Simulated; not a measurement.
**GeSb4Te4: elastic-constant calculation (part 1 of 2)**

- system: GeSb4Te4 (9 atoms in the cell)
- method: DFT PBE, scalar-relativistic, plane waves, PAW, no spin polarisation

The structure derives from a Materials Project entry. It belongs to a series of runs on one base structure; here: elastic constants, atoms clamped.

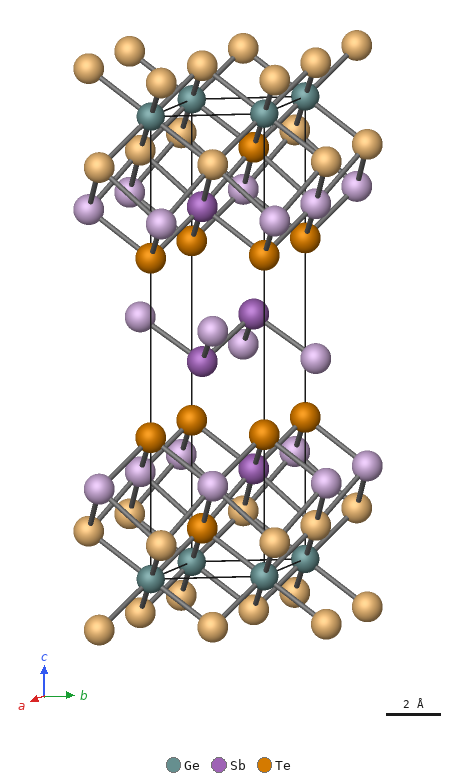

The input geometry (ball-and-stick view of the cell of the calculation, seen slightly off an axis; neighbours outside the cell are drawn fainter). An atom can appear more than once, as a periodic image. Near neighbours in the periodic cell (some may lie outside the picture): Ge has 6 Te at 3.01 Å; Sb has 3 Sb at 2.94 Å; Sb has 6 Te at 3.03 to 3.21 Å; Te has 3 Ge at 3.01 Å and 3 Sb at 3.21 Å; Te has 3 Sb at 3.03 Å.

## Key numbers

- outcome: converged
- space group (tolerance 0.01 Å): P-3m1 (164)
- electrons treated: 138
- free energy: −58153.5260 eV
- Fermi energy: 9.139 eV
- gap on the k-point mesh: 0.08 eV
- pressure: 0.00 GPa
- bulk modulus (Hill): 47.9 GPa
- shear modulus (Hill): 30.7 GPa
- largest force (length of the vector): under 0.001 eV/Å
- elastic stability: stable
- hardware: 4 threads of Intel Xeon @ 2.50GHz (Skylake/Cascade Lake), 189 GiB of memory available, shared host
- wall time: 5.5 min (CPU time 21 min)
- peak memory: 2.1 GiB

## Input
```yaml
crystal:
  lattice:
    - [4.3299847482, 0.0, 0.0]
    - [-2.1649923741, 3.74987679, 0.0]
    - [0.0, 0.0, 17.6486084858]
  atoms:
    - { symbol: Ge, position: [0.0, 0.0, 0.0] }
    - { symbol: Sb, position: [0.3333333333, 0.6666666667, 0.5440991996] }
    - { symbol: Sb, position: [0.6666666667, 0.3333333333, 0.4559008004] }
    - { symbol: Sb, position: [0.6666666667, 0.3333333333, 0.7907683467] }
    - { symbol: Sb, position: [0.3333333333, 0.6666666667, 0.2092316533] }
    - { symbol: Te, position: [0.3333333333, 0.6666666667, 0.9045184753] }
    - { symbol: Te, position: [0.6666666667, 0.3333333333, 0.0954815247] }
    - { symbol: Te, position: [0.0, 0.0, 0.6939667079] }
    - { symbol: Te, position: [0.0, 0.0, 0.3060332921] }
basis:
  ecutwfc: 420
kpoints:
  mp_grid: { grid: [12, 12, 2] }
hamiltonian:
  xc: pbe
scf:
  occupations: { method: gaussian, width: 0.01 }
output:
  forces: true
  stress: true
  eigenvalues: true
elastic:
  mode: clamped_ion
  stencil: two_point
```

Command:
```bash
dft run input.yaml --threads 4 --pin off --max-ram 12288MiB --backend cpu --events-out ev --progress --plain --runs-dir out
```

## Log
```
Engine: dft, x86_64-unknown-linux-gnu
Pseudopotentials: kind: paw
Pseudopotential: Ge, paw, valence charge 14, recommended cutoff 420 eV (normal), Ge.paw
Pseudopotential: Sb, paw, valence charge 15, recommended cutoff 420 eV (normal), Sb.paw
Pseudopotential: Te, paw, valence charge 16, recommended cutoff 420 eV (normal), Te.paw
Functional definition: PBE
  parameter kappa = 0.804
  parameter beta = 0.06672455060314922
  exchange = pbe_x(kappa = kappa, mu = beta*pi^2/3)
  correlation = pbe_c(beta = beta)
Crystal: 9 atoms, lattice volume = 286.559 Å³
Basis set: ecut = 420 eV, 5633 PW (Γ), exchange–correlation on 60×60×240 points (8 copies of the dense FFT grid, shifted against one another)
Bands: 83, of which v1, the nominal top of the filled ones, is band 69 counted from 1 (68 counted from 0)
Symmetry: 12 space group operations
Space group: P-3m1 (ITA 164), of the structure as read, at distance tolerance 6.6e-5 Å
k-points: 38 of 288
Non-local potential: Ge, projectors of the file, l = 0: 2, l = 1: 2, l = 2: 3, l = 3: 1
Non-local potential: Sb, projectors of the file, l = 0: 2, l = 1: 2, l = 2: 2, l = 3: 2
Non-local potential: Te, projectors of the file, l = 0: 2, l = 1: 2, l = 2: 2, l = 3: 2
PAW form: soft (Blöchl's): semilocal exchange-correlation on the pseudo side does not see the compensation charge
PAW one-centre angular grid: Ge, 590 points (default); XC on 64 Gauss nodes
PAW one-centre angular grid: Sb, 590 points (default); XC on 64 Gauss nodes
PAW one-centre angular grid: Te, 590 points (default); XC on 64 Gauss nodes
Initial density: superposition of atomic densities (neutral atoms: chi_scale 0, normalization atom), corrected by the library's trained network
Initial wavefunctions: pseudopotential atomic-orbital guess
Functional: x = pbe(κ = 0.804, μ = 0.2195149727645171), c = pbe(β = 0.06672455060314922)
SCF iter   1: F=—  HF=-58153.532449 eV  |F-HF|=—  |Δ(HF+E_count)|=         —  Δρ=1.36e-3  dr2=3.15e-2  ethr=1.77e-3  ⟨swp⟩=6.5  Hψ=12096  notcnv=0  defer=12
preconditioner: auto → Resta (q_TF=auto, 2.415 Å⁻¹)  ε∞=4.6  [insulator: Δε(μ)=0.097 eV  Ē_g=8.039 eV  σ=0.010 eV  W_gap=1.00  n_scr=66 (ndim 8)  ℏωp=15.2 eV  f_vac=0.013  D(μ)=0.00/eV (n_scr^D=0)  ε∞_Penn≈4.6]
SCF iter   2: F=—  HF=-58153.526960 eV  |F-HF|=—  |Δ(HF+E_count)|=   5.49e-3  Δρ=9.12e-4  dr2=3.41e-2  ethr=2.28e-5  ⟨swp⟩=3.4  Hψ=5724  notcnv=0  defer=281
SCF iter   3: F=—  HF=-58153.525631 eV  |F-HF|=—  |Δ(HF+E_count)|=   1.33e-3  Δρ=5.41e-4  dr2=3.58e-3  ethr=2.28e-5  ⟨swp⟩=2.2  Hψ=3278  notcnv=0  defer=281
SCF iter   4: F=—  HF=-58153.525809 eV  |F-HF|=—  |Δ(HF+E_count)|=   1.78e-4  Δρ=2.40e-4  dr2=1.67e-4  ethr=2.60e-6  ⟨swp⟩=2.0  Hψ=3132  notcnv=0  defer=281
SCF iter   5: F=—  HF=-58153.525921 eV  |F-HF|=—  |Δ(HF+E_count)|=   1.12e-4  Δρ=7.45e-5  dr2=2.05e-5  ethr=1.21e-7  ⟨swp⟩=2.0  Hψ=3861  notcnv=0  defer=281
SCF iter   6: F=—  HF=-58153.525940 eV  |F-HF|=—  |Δ(HF+E_count)|=   1.89e-5  Δρ=2.19e-5  dr2=2.21e-6  ethr=1.48e-8  ⟨swp⟩=2.0  Hψ=4735  notcnv=0  defer=281
SCF iter   7: F=—  HF=-58153.526010 eV  |F-HF|=—  |Δ(HF+E_count)|=   6.96e-5  Δρ=8.84e-6  dr2=2.87e-7  ethr=1.60e-9  ⟨swp⟩=2.0  Hψ=4090  notcnv=0  defer=281
SCF iter   8: F=—  HF=-58153.526010 eV  |F-HF|=—  |Δ(HF+E_count)|=   3.22e-7  Δρ=2.70e-6  dr2=3.14e-8  ethr=2.08e-10  ⟨swp⟩=2.0  Hψ=4735  notcnv=0  defer=281
SCF iter   9: F=—  HF=-58153.526010 eV  |F-HF|=—  |Δ(HF+E_count)|=   3.16e-8  Δρ=8.79e-7  dr2=3.21e-9  ethr=2.28e-11  ⟨swp⟩=2.0  Hψ=4491  notcnv=0  defer=281
SCF iter  10: F=—  HF=-58153.526010 eV  |F-HF|=—  |Δ(HF+E_count)|=   4.53e-9  Δρ=2.90e-7  dr2=4.44e-10  ethr=2.33e-12  ⟨swp⟩=2.0  Hψ=3975  notcnv=0  defer=281
SCF iter  11: F=—  HF=-58153.526010 eV  |F-HF|=—  |Δ(HF+E_count)|=  3.93e-10  Δρ=8.96e-8  dr2=5.37e-11  ethr=3.22e-13 (applied; sched 1.00e-12)  ⟨swp⟩=2.0  Hψ=5495  notcnv=0  defer=281
SCF iter  12: F=—  HF=-58153.526010 eV  |F-HF|=—  |Δ(HF+E_count)|=  3.64e-11  Δρ=5.08e-8  dr2=1.34e-10  ethr=3.89e-14 (applied; sched 1.00e-12)  ⟨swp⟩=2.0  Hψ=5495  notcnv=0  defer=281
SCF iter  13: F=—  HF=-58153.526010 eV  |F-HF|=—  |Δ(HF+E_count)|=  2.18e-11  Δρ=2.67e-8  dr2=3.78e-12  ethr=9.72e-14 (applied; sched 1.00e-12)  ⟨swp⟩=1.4  Hψ=2939  notcnv=0  defer=281
SCF iter  14: F=—  HF=-58153.526010 eV  |F-HF|=—  |Δ(HF+E_count)|=    0.00e0  Δρ=1.12e-8  dr2=6.24e-13  ethr=2.74e-15 (applied; sched 1.00e-12)  ⟨swp⟩=2.0  Hψ=5495  notcnv=0  defer=281
SCF iter  15: F=—  HF=-58153.526010 eV  |F-HF|=—  |Δ(HF+E_count)|=  2.18e-11  Δρ=4.49e-9  dr2=1.28e-13  ethr=4.52e-16 (applied; sched 1.00e-12)  ⟨swp⟩=2.0  Hψ=3975  notcnv=0  defer=281
SCF iter  16: F=-58153.526010 eV  HF=-58153.526010 eV  |F-HF|=7.28e-12  |Δ(HF+E_count)|=  7.28e-12  Δρ=1.67e-9  dr2=1.53e-14  ethr=1.00e-12  ⟨swp⟩=10.8  Hψ=14261  notcnv=0
SCF 1 converged in 16 iterations: F = -58153.526010 eV  dr2 = 1.53e-14
  greatest PAW one-centre occupation: 0.998 electrons in one spin orbital (limit 2), on the Ge atom at site 0 (counted from 0), in its partial waves of l = 2
Crystal: 9 atoms, lattice volume = 285.986 Å³
Basis set: ecut = 420 eV, 5617 PW (Γ), exchange–correlation on 60×60×240 points (8 copies of the dense FFT grid, shifted against one another)
Symmetry: 4 space group operations
k-points: 86 of 288
Initial density: handed on by an earlier stage of this run
Initial wavefunctions: those handed on with the density
iter 1 solved again at ethr=4.84e-8 eV; its pass at ethr=3.10e-3 eV (dr2=6.68e-5 eV) is discarded
SCF iter   1: F=—  HF=-58153.525634 eV  |F-HF|=—  |Δ(HF+E_count)|=         —  Δρ=6.79e-5  dr2=3.73e-5  ethr=4.84e-8  ⟨swp⟩=3.0  Hψ=30412  notcnv=0  defer=648
preconditioner: auto → Resta (q_TF=auto, 2.416 Å⁻¹)  ε∞=4.6  [insulator: Δε(μ)=0.078 eV  Ē_g=8.049 eV  σ=0.010 eV  W_gap=1.00  n_scr=66 (ndim 8)  ℏωp=15.2 eV  f_vac=0.013  D(μ)=0.00/eV (n_scr^D=0)  ε∞_Penn≈4.6]
SCF iter   2: F=—  HF=-58153.525644 eV  |F-HF|=—  |Δ(HF+E_count)|=   9.56e-6  Δρ=3.94e-5  dr2=2.77e-5  ethr=2.70e-8  ⟨swp⟩=2.0  Hψ=7590  notcnv=0  defer=648
SCF iter   3: F=—  HF=-58153.525639 eV  |F-HF|=—  |Δ(HF+E_count)|=   5.29e-6  Δρ=2.96e-5  dr2=2.98e-5  ethr=2.01e-8  ⟨swp⟩=2.0  Hψ=7249  notcnv=0  defer=648
SCF iter   4: F=—  HF=-58153.525638 eV  |F-HF|=—  |Δ(HF+E_count)|=   4.02e-7  Δρ=9.40e-6  dr2=4.52e-7  ethr=2.01e-8  ⟨swp⟩=1.5  Hψ=6627  notcnv=0  defer=648
SCF iter   5: F=—  HF=-58153.525703 eV  |F-HF|=—  |Δ(HF+E_count)|=   6.43e-5  Δρ=3.08e-6  dr2=4.50e-8  ethr=3.27e-10  ⟨swp⟩=2.0  Hψ=8868  notcnv=0  defer=648
SCF iter   6: F=—  HF=-58153.525703 eV  |F-HF|=—  |Δ(HF+E_count)|=   2.49e-8  Δρ=1.20e-6  dr2=5.11e-9  ethr=3.26e-11  ⟨swp⟩=2.0  Hψ=8984  notcnv=0  defer=648
SCF iter   7: F=—  HF=-58153.525703 eV  |F-HF|=—  |Δ(HF+E_count)|=   6.61e-9  Δρ=4.03e-7  dr2=5.15e-10  ethr=3.70e-12  ⟨swp⟩=2.0  Hψ=9022  notcnv=0  defer=648
SCF iter   8: F=—  HF=-58153.525703 eV  |F-HF|=—  |Δ(HF+E_count)|=  7.42e-10  Δρ=1.19e-7  dr2=5.20e-11  ethr=3.73e-13 (applied; sched 1.00e-12)  ⟨swp⟩=2.0  Hψ=9004  notcnv=0  defer=648
SCF iter   9: F=—  HF=-58153.525703 eV  |F-HF|=—  |Δ(HF+E_count)|=  8.73e-11  Δρ=4.13e-8  dr2=6.05e-12  ethr=3.77e-14 (applied; sched 1.00e-12)  ⟨swp⟩=2.0  Hψ=8984  notcnv=0  defer=648
SCF iter  10: F=—  HF=-58153.525703 eV  |F-HF|=—  |Δ(HF+E_count)|=  2.91e-11  Δρ=1.08e-8  dr2=7.15e-13  ethr=4.39e-15 (applied; sched 1.00e-12)  ⟨swp⟩=2.0  Hψ=8554  notcnv=0  defer=648
SCF iter  11: F=-58153.525703 eV  HF=-58153.525703 eV  |F-HF|=7.28e-12  |Δ(HF+E_count)|=    0.00e0  Δρ=3.74e-9  dr2=7.57e-14  ethr=1.00e-12  ⟨swp⟩=5.0  Hψ=22977  notcnv=0
SCF 2 converged in 11 iterations: F = -58153.525703 eV  dr2 = 7.57e-14
Crystal: 9 atoms, lattice volume = 287.132 Å³
Basis set: ecut = 420 eV, 5641 PW (Γ), exchange–correlation on 60×60×240 points (8 copies of the dense FFT grid, shifted against one another)
iter 1 solved again at ethr=9.04e-10 eV; its pass at ethr=3.10e-3 eV (dr2=1.25e-6 eV) is discarded
SCF iter   1: F=—  HF=-58153.524546 eV  |F-HF|=—  |Δ(HF+E_count)|=         —  Δρ=1.43e-4  dr2=1.25e-6  ethr=9.04e-10  ⟨swp⟩=2.0  Hψ=25847  notcnv=0  defer=646
preconditioner: auto → Resta (q_TF=auto, 2.415 Å⁻¹)  ε∞=4.6  [insulator: Δε(μ)=0.077 eV  Ē_g=8.031 eV  σ=0.010 eV  W_gap=1.00  n_scr=66 (ndim 8)  ℏωp=15.2 eV  f_vac=0.014  D(μ)=0.00/eV (n_scr^D=0)  ε∞_Penn≈4.6]
SCF iter   2: F=—  HF=-58153.525416 eV  |F-HF|=—  |Δ(HF+E_count)|=   8.70e-4  Δρ=7.24e-5  dr2=3.37e-7  ethr=9.04e-10  ⟨swp⟩=2.0  Hψ=8253  notcnv=0  defer=646
SCF iter   3: F=—  HF=-58153.525708 eV  |F-HF|=—  |Δ(HF+E_count)|=   2.92e-4  Δρ=4.66e-6  dr2=8.63e-7  ethr=2.44e-10  ⟨swp⟩=2.0  Hψ=7854  notcnv=0  defer=646  recentre
SCF iter   4: F=—  HF=-58153.525709 eV  |F-HF|=—  |Δ(HF+E_count)|=   6.26e-7  Δρ=8.79e-7  dr2=9.44e-10  ethr=2.44e-10  ⟨swp⟩=1.8  Hψ=7038  notcnv=0  defer=646
SCF iter   5: F=—  HF=-58153.525709 eV  |F-HF|=—  |Δ(HF+E_count)|=   3.66e-8  Δρ=2.12e-7  dr2=3.34e-10  ethr=6.84e-13 (applied; sched 1.00e-12)  ⟨swp⟩=2.0  Hψ=8290  notcnv=0  defer=646
SCF iter   6: F=—  HF=-58153.525709 eV  |F-HF|=—  |Δ(HF+E_count)|=  2.26e-10  Δρ=1.01e-7  dr2=6.44e-11  ethr=2.42e-13 (applied; sched 1.00e-12)  ⟨swp⟩=2.0  Hψ=7896  notcnv=0  defer=646
SCF iter   7: F=—  HF=-58153.525709 eV  |F-HF|=—  |Δ(HF+E_count)|=  5.82e-11  Δρ=3.11e-8  dr2=4.66e-12  ethr=4.66e-14 (applied; sched 1.00e-12)  ⟨swp⟩=2.0  Hψ=8556  notcnv=0  defer=646
SCF iter   8: F=—  HF=-58153.525709 eV  |F-HF|=—  |Δ(HF+E_count)|=    0.00e0  Δρ=8.46e-9  dr2=2.81e-13  ethr=3.38e-15 (applied; sched 1.00e-12)  ⟨swp⟩=2.0  Hψ=8986  notcnv=0  defer=646
SCF iter   9: F=-58153.525709 eV  HF=-58153.525709 eV  |F-HF|=0.00e0  |Δ(HF+E_count)|=  1.46e-11  Δρ=3.22e-9  dr2=7.58e-14  ethr=1.00e-12  ⟨swp⟩=5.0  Hψ=22410  notcnv=0
SCF 3 converged in 9 iterations: F = -58153.525709 eV  dr2 = 7.58e-14
iter 1 solved again at ethr=3.94e-8 eV; its pass at ethr=3.10e-3 eV (dr2=5.44e-5 eV) is discarded
SCF iter   1: F=—  HF=-58153.525700 eV  |F-HF|=—  |Δ(HF+E_count)|=         —  Δρ=6.67e-5  dr2=2.67e-5  ethr=3.94e-8  ⟨swp⟩=3.0  Hψ=13486  notcnv=0  defer=287
preconditioner: auto → Resta (q_TF=auto, 2.416 Å⁻¹)  ε∞=4.6  [insulator: Δε(μ)=0.082 eV  Ē_g=8.050 eV  σ=0.010 eV  W_gap=1.00  n_scr=66 (ndim 8)  ℏωp=15.2 eV  f_vac=0.013  D(μ)=0.00/eV (n_scr^D=0)  ε∞_Penn≈4.6]
SCF iter   2: F=—  HF=-58153.525709 eV  |F-HF|=—  |Δ(HF+E_count)|=   9.06e-6  Δρ=3.78e-5  dr2=1.08e-5  ethr=1.93e-8  ⟨swp⟩=2.0  Hψ=3442  notcnv=0  defer=287
SCF iter   3: F=—  HF=-58153.525774 eV  |F-HF|=—  |Δ(HF+E_count)|=   6.53e-5  Δρ=2.42e-5  dr2=1.83e-5  ethr=7.84e-9  ⟨swp⟩=2.0  Hψ=3332  notcnv=0  defer=287
SCF iter   4: F=—  HF=-58153.525773 eV  |F-HF|=—  |Δ(HF+E_count)|=   7.94e-7  Δρ=8.73e-6  dr2=1.14e-6  ethr=7.84e-9  ⟨swp⟩=1.8  Hψ=3088  notcnv=0  defer=287
SCF iter   5: F=—  HF=-58153.525773 eV  |F-HF|=—  |Δ(HF+E_count)|=   3.30e-8  Δρ=3.27e-6  dr2=5.22e-8  ethr=8.24e-10  ⟨swp⟩=2.0  Hψ=3934  notcnv=0  defer=287
SCF iter   6: F=—  HF=-58153.525774 eV  |F-HF|=—  |Δ(HF+E_count)|=   2.32e-8  Δρ=1.26e-6  dr2=4.68e-9  ethr=3.79e-11  ⟨swp⟩=2.0  Hψ=3982  notcnv=0  defer=287
SCF iter   7: F=—  HF=-58153.525774 eV  |F-HF|=—  |Δ(HF+E_count)|=   6.58e-9  Δρ=4.30e-7  dr2=5.48e-10  ethr=3.39e-12  ⟨swp⟩=2.0  Hψ=3969  notcnv=0  defer=287
SCF iter   8: F=—  HF=-58153.525774 eV  |F-HF|=—  |Δ(HF+E_count)|=  9.31e-10  Δρ=1.27e-7  dr2=6.19e-11  ethr=3.97e-13 (applied; sched 1.00e-12)  ⟨swp⟩=2.0  Hψ=3983  notcnv=0  defer=287
SCF iter   9: F=—  HF=-58153.525774 eV  |F-HF|=—  |Δ(HF+E_count)|=  1.16e-10  Δρ=4.42e-8  dr2=6.74e-12  ethr=4.49e-14 (applied; sched 1.00e-12)  ⟨swp⟩=2.0  Hψ=3969  notcnv=0  defer=287
SCF iter  10: F=—  HF=-58153.525774 eV  |F-HF|=—  |Δ(HF+E_count)|=  1.46e-11  Δρ=1.37e-8  dr2=9.27e-13  ethr=4.88e-15 (applied; sched 1.00e-12)  ⟨swp⟩=2.0  Hψ=3779  notcnv=0  defer=287
SCF iter  11: F=-58153.525774 eV  HF=-58153.525774 eV  |F-HF|=7.28e-12  |Δ(HF+E_count)|=    0.00e0  Δρ=4.04e-9  dr2=7.52e-14  ethr=1.00e-12  ⟨swp⟩=3.0  Hψ=11801  notcnv=0
SCF 4 converged in 11 iterations: F = -58153.525774 eV  dr2 = 7.52e-14
Basis set: ecut = 420 eV, 5645 PW (Γ), exchange–correlation on 60×60×240 points (8 copies of the dense FFT grid, shifted against one another)
iter 1 solved again at ethr=9.10e-10 eV; its pass at ethr=3.10e-3 eV (dr2=1.26e-6 eV) is discarded
SCF iter   1: F=—  HF=-58153.524607 eV  |F-HF|=—  |Δ(HF+E_count)|=         —  Δρ=1.44e-4  dr2=1.25e-6  ethr=9.10e-10  ⟨swp⟩=2.0  Hψ=11301  notcnv=0  defer=281
preconditioner: auto → Resta (q_TF=auto, 2.415 Å⁻¹)  ε∞=4.6  [insulator: Δε(μ)=0.081 eV  Ē_g=8.031 eV  σ=0.010 eV  W_gap=1.00  n_scr=66 (ndim 8)  ℏωp=15.2 eV  f_vac=0.013  D(μ)=0.00/eV (n_scr^D=0)  ε∞_Penn≈4.6]
SCF iter   2: F=—  HF=-58153.525469 eV  |F-HF|=—  |Δ(HF+E_count)|=   8.62e-4  Δρ=7.26e-5  dr2=3.54e-7  ethr=9.09e-10  ⟨swp⟩=2.0  Hψ=3643  notcnv=0  defer=281
SCF iter   3: F=—  HF=-58153.525761 eV  |F-HF|=—  |Δ(HF+E_count)|=   2.93e-4  Δρ=6.02e-6  dr2=1.26e-6  ethr=2.57e-10  ⟨swp⟩=2.0  Hψ=3466  notcnv=0  defer=281  recentre
SCF iter   4: F=—  HF=-58153.525762 eV  |F-HF|=—  |Δ(HF+E_count)|=   1.19e-6  Δρ=8.02e-7  dr2=7.22e-10  ethr=2.57e-10  ⟨swp⟩=1.9  Hψ=3209  notcnv=0  defer=281
SCF iter   5: F=—  HF=-58153.525762 eV  |F-HF|=—  |Δ(HF+E_count)|=   2.96e-8  Δρ=2.08e-7  dr2=3.45e-10  ethr=5.23e-13 (applied; sched 1.00e-12)  ⟨swp⟩=2.0  Hψ=3828  notcnv=0  defer=281
SCF iter   6: F=—  HF=-58153.525762 eV  |F-HF|=—  |Δ(HF+E_count)|=  2.26e-10  Δρ=9.46e-8  dr2=5.91e-11  ethr=2.50e-13 (applied; sched 1.00e-12)  ⟨swp⟩=2.0  Hψ=3496  notcnv=0  defer=281
SCF iter   7: F=—  HF=-58153.525762 eV  |F-HF|=—  |Δ(HF+E_count)|=  1.46e-11  Δρ=3.17e-8  dr2=4.86e-12  ethr=4.28e-14 (applied; sched 1.00e-12)  ⟨swp⟩=2.0  Hψ=3785  notcnv=0  defer=281
SCF iter   8: F=—  HF=-58153.525762 eV  |F-HF|=—  |Δ(HF+E_count)|=  2.91e-11  Δρ=8.90e-9  dr2=3.80e-13  ethr=3.52e-15 (applied; sched 1.00e-12)  ⟨swp⟩=2.0  Hψ=3975  notcnv=0  defer=281
SCF iter   9: F=-58153.525762 eV  HF=-58153.525762 eV  |F-HF|=7.28e-12  |Δ(HF+E_count)|=  1.46e-11  Δρ=2.90e-9  dr2=7.13e-14  ethr=1.00e-12  ⟨swp⟩=5.0  Hψ=9987  notcnv=0
SCF 5 converged in 9 iterations: F = -58153.525762 eV  dr2 = 7.13e-14
iter 1 solved again at ethr=4.52e-9 eV; its pass at ethr=3.10e-3 eV (dr2=6.24e-6 eV) is discarded
```
